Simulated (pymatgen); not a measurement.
# Powder pattern of RhSb₃

RhSb₃ (space group Im3̄, No. 204), with a = 9.232 Å. This is a computed pattern, not a measured one: kinematic X-ray intensities for Cu Kα radiation (1.5418 Å) from 0° to 60°, with the atoms at rest and neutral spherical atoms. Lines under 0.5 % of the strongest are left out.

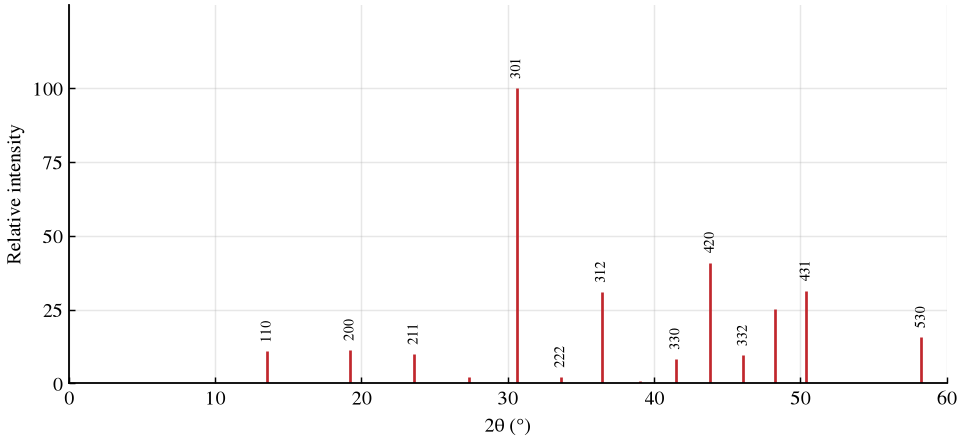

(301) dominates at 2θ = 30.62° (d = 2.920 Å). The next strongest, (420) at 43.86°, reaches 41 % of it. In a cubic cell a = d√(h² + k² + l²); (431) at 50.40° has d = 1.8106 Å and so gives a = 1.8106 × √26 = 9.232 Å. Five lines reach a fifth of the strongest: (301), (312), (420), (422) and (431).

The nine strongest lines:

| 2θ (°) | d (Å) | hkl | planes | relative intensity |
| --- | --- | --- | --- | --- |
| 13.56 | 6.528 | 110 | 12 | 11 |
| 19.23 | 4.616 | 200 | 6 | 11 |
| 23.61 | 3.769 | 211 | 24 | 10 |
| 30.62 | 2.920 | 301 | 24 | 100 |
| 36.41 | 2.467 | 312 | 48 | 31 |
| 43.86 | 2.064 | 420 | 24 | 41 |
| 48.29 | 1.885 | 422 | 24 | 25 |
| 50.40 | 1.811 | 431 | 72 | 31 |
| 58.27 | 1.583 | 530 | 48 | 16 |

Cost of the run (pymatgen, X-ray powder pattern, Sb3Rh): 1.1 s of wall time on 1 thread of AMD EPYC 9R45 (Zen 5), shared host.
